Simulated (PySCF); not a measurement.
# C2H3N (SMILES [C-]#[N+]C): revPBE/def2-SVPD

Aim: the vertical ionisation energy of C2H3N at revPBE/def2-SVPD, from 2 runs. The job is set up through a Python script.

Program for the calculation: PySCF 2.14.0.

2 further runs of the same task are left out: 1 that didn't finish, 1 set aside as unsound or not needed.

## Step 1: The system as given

C2H3N has 6 atoms, charge 0, and is taken as a singlet. As SMILES, `[C-]#[N+]C`. Geometry: relaxed at GFN2-xTB.

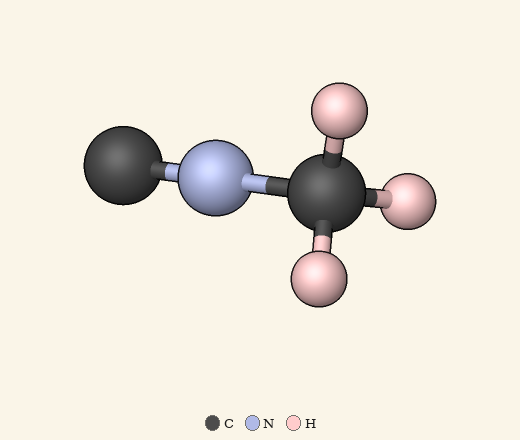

Viewed from a chosen angle; carbon dark grey, nitrogen light blue, hydrogen pink.

## Step 2: The energy at revPBE/def2-SVPD

calc.py

```python
from pyscf import gto, dft

system = gto.Mole()
system.atom = [
    ('C', (0.795140, -1.710370, 0.877810)),
    ('N', (0.349100, -0.756470, 0.387710)),
    ('C', (-0.182290, 0.392490, -0.201380)),
    ('H', (-1.130340, 0.148150, -0.683830)),
    ('H', (0.517240, 0.775730, -0.946310)),
    ('H', (-0.348860, 1.150470, 0.566000)),
]
system.verbose = 4
system.charge = 0
system.max_memory = 1860
system.basis = 'def2-svpd'
system.build()

calc0 = dft.RKS(system, xc='revpbe')
calc0.conv_tol = 1e-10
calc0.grids.level = 5
calc0.kernel()
if not calc0.converged:
    calc0 = calc0.newton().run(calc0.mo_coeff, calc0.mo_occ)

etot = calc0.e_tot
print('E = %.10f Eh' % etot)
```

The run is started by

```bash
$ OMP_NUM_THREADS=1 python calc.py
```

The log of the run:

```text
PySCF version 2.14.0

[INPUT] num. atoms = 6
[INPUT] num. electrons = 22
[INPUT] charge = 0
[INPUT] spin (= nelec alpha-beta = 2S) = 0
[INPUT] symmetry False subgroup None
[INPUT] Mole.unit = angstrom
[INPUT] Symbol           X                Y                Z      unit          X                Y                Z       unit  Magmom
[INPUT]  1 C      0.795140000000  -1.710370000000   0.877810000000 AA    1.502596830687  -3.232130871672   1.658820489404 Bohr   0.0
[INPUT]  2 N      0.349100000000  -0.756470000000   0.387710000000 AA    0.659703390086  -1.429521121450   0.732665715755 Bohr   0.0
[INPUT]  3 C     -0.182290000000   0.392490000000  -0.201380000000 AA   -0.344478175247   0.741698606631  -0.380553046965 Bohr   0.0
[INPUT]  4 H     -1.130340000000   0.148150000000  -0.683830000000 AA   -2.136033027641   0.279962925354  -1.292251415761 Bohr   0.0
[INPUT]  5 H      0.517240000000   0.775730000000  -0.946310000000 AA    0.977441940670   1.465917246609  -1.788266728937 Bohr   0.0
[INPUT]  6 H     -0.348860000000   1.150470000000   0.566000000000 AA   -0.659249855816   2.174073214528   1.069584986504 Bohr   0.0

nuclear repulsion = 60.6462682192202
number of shells = 36
number of NR pGTOs = 120
number of NR cGTOs = 84
basis = def2-svpd
ecp = {}

******** <class 'pyscf.dft.rks.RKS'> ********
method = RKS
initial guess = minao
damping factor = 0
level_shift factor = 0
DIIS = <class 'pyscf.scf.diis.CDIIS'>
diis_start_cycle = 1
diis_space = 8
diis_damp = 0
SCF conv_tol = 1e-10
SCF conv_tol_grad = None
SCF max_cycles = 50
direct_scf = True
direct_scf_tol = 1e-13
XC library pyscf.dft.libxc version 7.0.0
    S. Lehtola, C. Steigemann, M. J.T. Oliveira, and M. A.L. Marques.,  SoftwareX 7, 1–5 (2018)
XC functionals = revpbe
    Y. Zhang and W. Yang.,  Phys. Rev. Lett. 80, 890 (1998)
    J. P. Perdew, K. Burke, and M. Ernzerhof.,  Phys. Rev. Lett. 77, 3865 (1996)
    J. P. Perdew, K. Burke, and M. Ernzerhof.,  Phys. Rev. Lett. 78, 1396 (1997)
radial grids:
    Treutler-Ahlrichs [JCP 102, 346 (1995); DOI:10.1063/1.469408] (M4) radial grids

becke partition: Becke, JCP 88, 2547 (1988); DOI:10.1063/1.454033
pruning grids: <function nwchem_prune>
grids dens level: 5
symmetrized grids: False
atomic radii adjust function: <function treutler_atomic_radii_adjust>
small_rho_cutoff = 0
Set gradient conv threshold to 1e-05
Initial guess from minao.
tot grids = 198696
init E= -132.792735293914
  HOMO = -0.324332461673436  LUMO = -0.0519323368609985  gap/eV = 7.41238
cycle= 1 E= -132.568713989711  delta_E= 0.224  |g|= 0.259  |ddm|= 3.15
  HOMO = -0.19349715178602  LUMO = -0.00635621479891357  gap/eV = 5.09236
cycle= 2 E= -132.552518689399  delta_E= 0.0162  |g|= 0.352  |ddm|= 0.802
  HOMO = -0.258145114347307  LUMO = -0.00647471654428401  gap/eV = 6.84830
cycle= 3 E= -132.578688873306  delta_E= -0.0262  |g|= 0.206  |ddm|= 0.471
  HOMO = -0.256725449612278  LUMO = -0.0129692815520814  gap/eV = 6.63294
cycle= 4 E= -132.587787653006  delta_E= -0.0091  |g|= 0.0253  |ddm|= 0.15
  HOMO = -0.25427564378246  LUMO = -0.00988577533031462  gap/eV = 6.65019
cycle= 5 E= -132.587946924764  delta_E= -0.000159  |g|= 0.00346  |ddm|= 0.0286
  HOMO = -0.254393549897586  LUMO = -0.00990433908020441  gap/eV = 6.65289
cycle= 6 E= -132.5879494684  delta_E= -2.54e-06  |g|= 0.00124  |ddm|= 0.00502
  HOMO = -0.25452070663036  LUMO = -0.0100131488158206  gap/eV = 6.65339
cycle= 7 E= -132.587949801938  delta_E= -3.34e-07  |g|= 0.000335  |ddm|= 0.00143
  HOMO = -0.254467850978183  LUMO = -0.00999236958665799  gap/eV = 6.65252
cycle= 8 E= -132.587949833957  delta_E= -3.2e-08  |g|= 9.82e-06  |ddm|= 0.000363
  HOMO = -0.254468280353771  LUMO = -0.00999246817816038  gap/eV = 6.65253
cycle= 9 E= -132.587949833978  delta_E= -2.11e-11  |g|= 1.21e-06  |ddm|= 2.03e-05
  HOMO = -0.254468013126161  LUMO = -0.00999231985241272  gap/eV = 6.65252
Extra cycle  E= -132.587949833978  delta_E= 5.68e-13  |g|= 9.42e-07  |ddm|= 4e-06
converged SCF energy = -132.587949833978
E = -132.5879498340 Eh
```

Wall time 9.6 s (1 thread of Arm Neoverse V1, shared host); peak memory 0.4 GiB.

## Step 3: The doublet cation at the same level

start.xyz

```xyz
6
C2H3N
C      0.795140    -1.710370     0.877810
N      0.349100    -0.756470     0.387710
C     -0.182290     0.392490    -0.201380
H     -1.130340     0.148150    -0.683830
H      0.517240     0.775730    -0.946310
H     -0.348860     1.150470     0.566000
```

job.py

```python
from pyscf import gto, dft

mol = gto.M(
    atom='start.xyz',
    charge=1,
    spin=1,
    basis='def2-svpd',
    max_memory=1860,
    verbose=4,
)

mf = dft.UKS(mol)
mf.xc = 'revpbe'
mf.conv_tol = 1e-10
mf.grids.level = 5
mf.kernel()
if not mf.converged:
    mf = mf.newton().run(mf.mo_coeff, mf.mo_occ)

e_tot = mf.e_tot
print('E = %.10f Eh' % e_tot)
```

The run is started by

```bash
$ OMP_NUM_THREADS=1 python job.py
```

The log of the run:

```text
PySCF version 2.14.0

[INPUT] num. atoms = 6
[INPUT] num. electrons = 21
[INPUT] charge = 1
[INPUT] spin (= nelec alpha-beta = 2S) = 1
[INPUT] symmetry False subgroup None
[INPUT] Mole.unit = angstrom
[INPUT] Symbol           X                Y                Z      unit          X                Y                Z       unit  Magmom
[INPUT]  1 C      0.795140000000  -1.710370000000   0.877810000000 AA    1.502596830687  -3.232130871672   1.658820489404 Bohr   0.0
[INPUT]  2 N      0.349100000000  -0.756470000000   0.387710000000 AA    0.659703390086  -1.429521121450   0.732665715755 Bohr   0.0
[INPUT]  3 C     -0.182290000000   0.392490000000  -0.201380000000 AA   -0.344478175247   0.741698606631  -0.380553046965 Bohr   0.0
[INPUT]  4 H     -1.130340000000   0.148150000000  -0.683830000000 AA   -2.136033027641   0.279962925354  -1.292251415761 Bohr   0.0
[INPUT]  5 H      0.517240000000   0.775730000000  -0.946310000000 AA    0.977441940670   1.465917246609  -1.788266728937 Bohr   0.0
[INPUT]  6 H     -0.348860000000   1.150470000000   0.566000000000 AA   -0.659249855816   2.174073214528   1.069584986504 Bohr   0.0

nuclear repulsion = 60.6462682192202
number of shells = 36
number of NR pGTOs = 120
number of NR cGTOs = 84
basis = def2-svpd
ecp = {}

******** <class 'pyscf.dft.uks.UKS'> ********
method = UKS
initial guess = minao
damping factor = 0
level_shift factor = 0
DIIS = <class 'pyscf.scf.diis.CDIIS'>
diis_start_cycle = 1
diis_space = 8
diis_damp = 0
SCF conv_tol = 1e-10
SCF conv_tol_grad = None
SCF max_cycles = 50
direct_scf = True
direct_scf_tol = 1e-13
number electrons alpha = 11  beta = 10
XC library pyscf.dft.libxc version 7.0.0
    S. Lehtola, C. Steigemann, M. J.T. Oliveira, and M. A.L. Marques.,  SoftwareX 7, 1–5 (2018)
XC functionals = revpbe
    Y. Zhang and W. Yang.,  Phys. Rev. Lett. 80, 890 (1998)
    J. P. Perdew, K. Burke, and M. Ernzerhof.,  Phys. Rev. Lett. 77, 3865 (1996)
    J. P. Perdew, K. Burke, and M. Ernzerhof.,  Phys. Rev. Lett. 78, 1396 (1997)
radial grids:
    Treutler-Ahlrichs [JCP 102, 346 (1995); DOI:10.1063/1.469408] (M4) radial grids

becke partition: Becke, JCP 88, 2547 (1988); DOI:10.1063/1.454033
pruning grids: <function nwchem_prune>
grids dens level: 5
symmetrized grids: False
atomic radii adjust function: <function treutler_atomic_radii_adjust>
small_rho_cutoff = 0
Set gradient conv threshold to 1e-05
tot grids = 198696
init E= -132.792735293914
[... the frontier-level lines of each cycle are left out ...]


cycle= 1 E= -132.133369486582  delta_E= 0.659  |g|= 0.268  |ddm|= 2.27



cycle= 2 E= -131.302720690874  delta_E= 0.831  |g|= 1.18  |ddm|= 1.28
cycle= 3 E= -132.17681435727  delta_E= -0.874  |g|= 0.117  |ddm|=  1.1
cycle= 4 E= -132.181116154219  delta_E= -0.0043  |g|= 0.0756  |ddm|= 0.134
cycle= 5 E= -132.183681024115  delta_E= -0.00256  |g|= 0.02  |ddm|= 0.0738
cycle= 6 E= -132.183882559413  delta_E= -0.000202  |g|= 0.00752  |ddm|= 0.0259
cycle= 7 E= -132.183925636901  delta_E= -4.31e-05  |g|= 0.00232  |ddm|= 0.0105
cycle= 8 E= -132.183937346525  delta_E= -1.17e-05  |g|= 0.000993  |ddm|= 0.00706
cycle= 9 E= -132.18393987763  delta_E= -2.53e-06  |g|= 0.000383  |ddm|= 0.00446
cycle= 10 E= -132.183939975486  delta_E= -9.79e-08  |g|= 0.0001  |ddm|= 0.000522
cycle= 11 E= -132.183939981499  delta_E= -6.01e-09  |g|= 3.03e-05  |ddm|= 0.000171
cycle= 12 E= -132.183939982057  delta_E= -5.58e-10  |g|= 7.17e-06  |ddm|= 4.62e-05
cycle= 13 E= -132.183939982087  delta_E= -2.96e-11  |g|= 2.28e-06  |ddm|= 1.3e-05
Extra cycle  E= -132.183939982083  delta_E= 4.06e-12  |g|= 4.59e-06  |ddm|= 6.11e-06
converged SCF energy = -132.183939982083  <S^2> = 0.78044736  2S+1 = 2.0302191
E = -132.1839399821 Eh
```

It took 22 s on 1 thread of Arm Neoverse V1, shared host; peak memory 0.41 GiB.

## Step 4: Results

Level: revPBE/def2-SVPD.

| quantity | value |
| --- | --- |
| singlet C2H3N: total energy | -132.58795 Eh |
| singlet C2H3N: dipole moment | 3.95 D |
| singlet C2H3N: HOMO energy | -6.92 eV |
| singlet C2H3N: LUMO energy | -0.27 eV |
| singlet C2H3N: HOMO–LUMO gap | 6.65 eV |
| doublet cation: total energy | -132.18394 Eh |
| doublet cation: HOMO energy (highest over α and β) | -15.70 eV |
| doublet cation: LUMO energy (lowest over α and β) | -14.57 eV |
| doublet cation: ⟨S²⟩ | 0.780 |
| vertical ionisation energy (to the doublet cation) | 10.994 eV |

**Reading.** The vertical ionisation energy comes to 10.99 eV (1061 kJ/mol). −ε(HOMO) before ionisation, 6.92 eV, is 4.07 eV below this ionisation energy. Mulliken charges (doublet cation) run from +0.00 on H4 to +0.79 on C3; in a basis this large or diffuse they mean little.
